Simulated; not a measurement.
## Run report: CsAsF6, single-point calculation

System: CsAsF6 (8 atoms in the cell).
Method: DFT, PBE, plane waves, PAW, no spin polarisation.

The structure derives from a Materials Project entry. The geometry comes from this level: PBE. It belongs to a series of runs on one base structure; here: volume +6%. Figures and captions count atoms from 1; the log counts them from 0 in places.

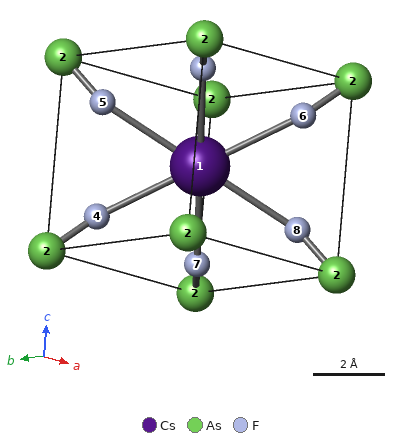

*The input geometry (ball-and-stick view of the cell of the calculation, seen at an oblique angle; atoms are numbered from 1 in the order of the input). An atom can appear more than once, as a periodic image.*

Input file:
```yaml
crystal:
  lattice:
    - [4.1117909813, 2.3739436299, 2.7769777861]
    - [-4.1117909813, 2.3739436299, 2.7769777861]
    - [0.0, -4.7478872598, 2.776977786]
  atoms:
    - { symbol: Cs, position: [0.5, 0.5, 0.5] }
    - { symbol: As, position: [0.0, 0.0, 0.0] }
    - { symbol: F, position: [0.2217024548, 0.2361575027, 0.9203954533] }
    - { symbol: F, position: [0.2361575027, 0.9203954533, 0.2217024548] }
    - { symbol: F, position: [0.0796045467, 0.7782975452, 0.7638424973] }
    - { symbol: F, position: [0.7638424973, 0.0796045467, 0.7782975452] }
    - { symbol: F, position: [0.7782975452, 0.7638424973, 0.0796045467] }
    - { symbol: F, position: [0.9203954533, 0.2217024548, 0.2361575027] }
kpoints:
  mp_grid: { grid: [4, 4, 4] }
hamiltonian:
  xc: pbe
scf:
  occupations: { method: fixed }
  n_extra_bands: 6
output:
  forces: true
  stress: true
  eigenvalues: true
```

Launched with:
```bash
dft run input.yaml --threads 2 --pin off --max-ram 3686MiB --backend cpu --events-out ev --progress --plain --runs-dir out
```

What the program printed:
```
scf.n_extra_bands = 6 over 33 filled bands (N_el = 66.0): the run solves 39 bands
Engine: dft, aarch64-unknown-linux-gnu
Pseudopotentials: kind: paw
Pseudopotential: Cs, paw, valence charge 9, recommended cutoff 420 eV (normal), Cs.paw
Pseudopotential: As, paw, valence charge 15, recommended cutoff 420 eV (normal), As.paw
Pseudopotential: F, paw, valence charge 7, recommended cutoff 420 eV (normal), F.paw
Functional definition: PBE
  parameter kappa = 0.804
  parameter beta = 0.06672455060314922
  exchange = pbe_x(kappa = kappa, mu = beta*pi^2/3)
  correlation = pbe_c(beta = beta)
Crystal: 8 atoms, lattice volume = 162.639 Å³
Basis set: ecut = 420 eV, 3165 PW (Γ), exchange–correlation on 80×80×80 points (8 copies of the dense FFT grid, shifted against one another)
Bands: 39, of which v1, the nominal top of the filled ones, is band 33 counted from 1 (32 counted from 0)
Symmetry: 6 space group operations
Space group: R-3 (ITA 148), of the structure as read, at distance tolerance 5.5e-5 Å
k-points: 14 of 64
Non-local potential: Cs, projectors of the file, l = 0: 3, l = 1: 2, l = 2: 2, l = 3: 2
Non-local potential: As, projectors of the file, l = 0: 2, l = 1: 2, l = 2: 3, l = 3: 1
Non-local potential: F, projectors of the file, l = 0: 2, l = 1: 2, l = 2: 1
PAW form: soft (Blöchl's): semilocal exchange-correlation on the pseudo side does not see the compensation charge
PAW one-centre angular grid: Cs, 194 points (default); XC on 64 Gauss nodes
PAW one-centre angular grid: As, 590 points (default); XC on 64 Gauss nodes
PAW one-centre angular grid: F, 110 points (default); XC on 64 Gauss nodes
Initial density: superposition of atomic densities (neutral atoms: chi_scale 0, normalization atom), corrected by the library's trained network
Initial wavefunctions: pseudopotential atomic-orbital guess
Functional: x = pbe(κ = 0.804, μ = 0.2195149727645171), c = pbe(β = 0.06672455060314922)
SCF iter   1: F=—  HF=-15379.948675 eV  |F-HF|=—  |Δ(HF+E_count)|=         —  Δρ=1.23e-3  dr2=1.45e-3  ethr=1.77e-3  ⟨swp⟩=4.8  Hψ=2151  notcnv=0  defer=42
preconditioner: auto → Resta (q_TF=auto, 2.348 Å⁻¹)  ε∞=2.9  [insulator: Δε(μ)=4.671 eV  Ē_g=15.903 eV  n_scr=32 (ndim 8)  ℏωp=21.8 eV  f_vac=0.289  ε∞_Penn≈2.9]
SCF iter   2: F=—  HF=-15379.949238 eV  |F-HF|=—  |Δ(HF+E_count)|=   5.63e-4  Δρ=5.91e-4  dr2=2.42e-4  ethr=2.19e-6  ⟨swp⟩=2.1  Hψ=1149  notcnv=0  defer=56
SCF iter   3: F=—  HF=-15379.949521 eV  |F-HF|=—  |Δ(HF+E_count)|=   2.83e-4  Δρ=2.52e-4  dr2=6.41e-5  ethr=3.67e-7  ⟨swp⟩=2.1  Hψ=849  notcnv=0  defer=56
SCF iter   4: F=—  HF=-15379.949589 eV  |F-HF|=—  |Δ(HF+E_count)|=   6.83e-5  Δρ=3.86e-5  dr2=4.69e-6  ethr=9.72e-8  ⟨swp⟩=2.0  Hψ=850  notcnv=0  defer=56
SCF iter   5: F=—  HF=-15379.949591 eV  |F-HF|=—  |Δ(HF+E_count)|=   2.14e-6  Δρ=1.12e-5  dr2=2.13e-7  ethr=7.11e-9  ⟨swp⟩=2.0  Hψ=883  notcnv=0  defer=56
SCF iter   6: F=-15379.949591 eV  HF=-15379.949591 eV  |F-HF|=7.35e-8  |Δ(HF+E_count)|=   4.49e-8  Δρ=6.64e-6  dr2=6.53e-8  ethr=1.52e-10  ⟨swp⟩=11.9  Hψ=2753  notcnv=0
SCF 1 converged in 6 iterations: F = -15379.949591 eV  dr2 = 6.53e-8
  greatest PAW one-centre occupation: 1.000 electrons in one spin orbital (limit 2), on the As atom at site 1 (counted from 0), in its partial waves of l = 2
SCF converged after 6 iterations
Free energy (F): -15379.949591 eV
Harris-Foulkes:  -15379.949591 eV  (|F-HF|=7.35e-8)
Internal energy: -15379.949591 eV  (E = F + TS)
E sigma→0 (E₀):  -15379.949591 eV
Fermi energy:    -0.987503 eV
--- Per-component energies (eV) ---
  E_band       = -789.736144
  E_kinetic    = 1477.330359
  E_local      = -8530.777124  (includes V_loc(G=0)·N_el)
  E_nonlocal   = -193.015789
  E_hartree    = 3734.553750
  E_xc         = -727.679633
  E_vxc        = -813.788955  (∫ρ·V_xc dr)
  E_paw        = -8112.860004  (= ΣΔE_a)
  E_vpaw       = -198.607557  (= ΣTr[D̂ρ^β])
  E_aug_tail   = 0.012372  (compensation charges beyond the density's cutoff)
  E_ewald      = -3027.513522
  E_smearing   = -0.000000  (= −TS)
  E_closure    = -0.000000  (closes the sum)
  Σ components = -15379.949591   (vs F -15379.949591, Δ=0.00e0)
--- Forces (eV/Å), atoms counted from 1 ---
  atom   1  Cs     0.00000000     0.00000000     0.00000000
  atom   2  As     0.00000000     0.00000000     0.00000000
  atom   3  F      0.02729841    -0.64077307    -0.44756585
  atom   4  F     -0.56857496     0.29674542    -0.44756585
  atom   5  F     -0.54127655    -0.34402765     0.44756585
  atom   6  F      0.56857496    -0.29674542     0.44756585
  atom   7  F     -0.02729841     0.64077307     0.44756585
  atom   8  F      0.54127655     0.34402765    -0.44756585
  max |Σ_I F_I| component: 1.67e-16 eV/Å
--- Stress (GPa, compression-positive) ---
       -3.154453       0.000000      -0.000000
       -0.000000      -3.154453       0.000000
       -0.000000       0.000000      -3.245414
  P = ⅓ Tr σ = -3.1848 GPa (-31.848 kbar)
--- Band table (eV; the first three rows and the last of 14) ---
  k-point 0: bands = ["-36.1888", "-36.1888", "-36.0865", "-36.0850", "-36.0850", "-22.7393", "-21.4727", "-21.4465", "-21.4465", "-20.8219", "-20.8219", "-17.9134", "-9.2986", "-5.2784", "-5.2784", "-5.1463", "-4.7362", "-4.5936", "-4.5936", "-3.0464", "-3.0464", "-2.9432", "-2.7310", "-2.7310", "-1.8701", "-1.8201", "-1.7772", "-1.7772", "-1.6696", "-1.6696", "-1.2236", "-1.2236", "-0.9875", "3.6714", "7.8625", "8.8994", "8.8994", "9.8178", "9.8178"]
  k-point 1: bands = ["-36.1888", "-36.1888", "-36.0866", "-36.0850", "-36.0850", "-22.7319", "-21.4798", "-21.4512", "-21.4411", "-20.8281", "-20.8201", "-17.9119", "-9.2897", "-5.2323", "-5.2220", "-5.1686", "-4.7801", "-4.6770", "-4.6594", "-3.0274", "-2.9323", "-2.8631", "-2.7036", "-2.6985", "-1.9324", "-1.8490", "-1.8129", "-1.8064", "-1.7684", "-1.6709", "-1.1934", "-1.1874", "-1.0244", "3.9006", "7.8822", "8.6448", "9.0165", "9.4953", "9.7439"]
  k-point 2: bands = ["-36.1888", "-36.1888", "-36.0866", "-36.0850", "-36.0850", "-22.7244", "-21.4895", "-21.4536", "-21.4355", "-20.8344", "-20.8185", "-17.9105", "-9.2809", "-5.2069", "-5.1564", "-5.1413", "-4.8309", "-4.7838", "-4.7248", "-3.0137", "-2.8156", "-2.7663", "-2.6649", "-2.6603", "-2.0942", "-1.9111", "-1.8746", "-1.8164", "-1.7482", "-1.6694", "-1.1720", "-1.1586", "-1.0619", "4.1372", "7.7722", "8.4520", "9.1868", "9.6625", "9.6840"]
  k-point 13: bands = ["-36.1888", "-36.1888", "-36.0865", "-36.0850", "-36.0850", "-22.7025", "-21.4953", "-21.4412", "-21.4412", "-20.8429", "-20.8429", "-17.9141", "-9.2256", "-5.2374", "-5.0738", "-5.0738", "-4.9304", "-4.8479", "-4.8479", "-2.7882", "-2.7834", "-2.7834", "-2.6092", "-2.6092", "-2.1019", "-2.1019", "-2.0248", "-1.7625", "-1.7625", "-1.5375", "-1.2275", "-1.1541", "-1.1541", "4.2285", "8.8222", "8.8332", "8.8332", "10.4728", "10.4728"]
```

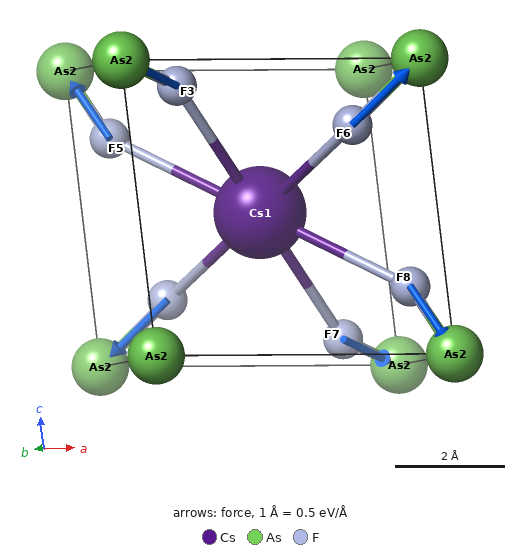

*Forces on the atoms as blue arrows (ball-and-stick view of the cell of the calculation, seen at an oblique angle; atoms are numbered from 1 in the order of the input).*

The largest act on all 6 F atoms (0.78 eV/Å). The geometry is not a stationary point of this energy.

Key numbers:

```csv
quantity,value
outcome,converged
space group (tolerance 0.01 Å),R-3 (148)
electrons treated,66
free energy,−15379.9496 eV
Fermi energy,−0.988 eV
gap on the k-point mesh,4.66 eV
pressure,−3.18 GPa
largest force (length of the vector),0.782 eV/Å
hardware,"2 threads of Arm Neoverse V2, 24 GiB of memory available, shared host"
wall time,2.8 s (CPU time 5.2 s)
peak memory,0.48 GiB
```
